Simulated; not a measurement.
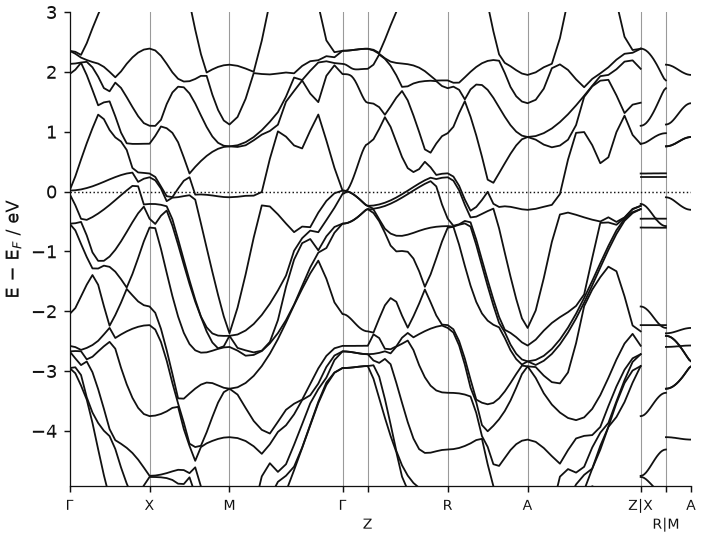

Band structure. Energies are counted from the Fermi level.

System: MgSeS4, space group P4/mmm, 6 atoms in the cell.

```yaml
crystal:
  lattice:
    - [3.35110, 0.00000, 0.00000]
    - [0.00000, 3.35110, 0.00000]
    - [0.00000, 0.00000, 10.60966]
  atoms:
    - { symbol: Mg, position: [0.00000, 0.00000, 0.00000] }
    - { symbol: Se, position: [0.50000, 0.50000, 0.50000] }
    - { symbol: S, position: [0.50000, 0.50000, 0.10525] }
    - { symbol: S, position: [0.00000, 0.00000, 0.64193] }
    - { symbol: S, position: [0.00000, 0.00000, 0.35807] }
    - { symbol: S, position: [0.50000, 0.50000, 0.89475] }
```

Computed with an electronic-structure code: DFT PBE, scalar-relativistic, plane waves, PAW, no spin polarisation, 12×12×4 k mesh, Gaussian smearing of 0.1 eV.

Does this material conduct, going by its bands?

Answer. A metal: 3 bands cross the Fermi level along this path.

By band count a gap could open at this filling. What closes it?

Answer. The last band that the electron count would fill rises to 0.32 eV above the Fermi level between Γ and X, leaving holes there, and the next band dips to 0.32 eV below it between R and A, holding electrons: an overlap of 0.64 eV.

The structure is an invented one, so it need not be a known or stable phase.

Cost: the PBE single point behind this (6 atoms in its input) took 91 s on one thread of Arm Neoverse V1, with a peak memory of 0.64 GiB. The command was `dft run input.yaml --threads 1 --pin off --max-ram 2048MiB --backend cpu --events-out ev --progress --plain --runs-dir out`. The host was shared with other jobs. The program was a development build.
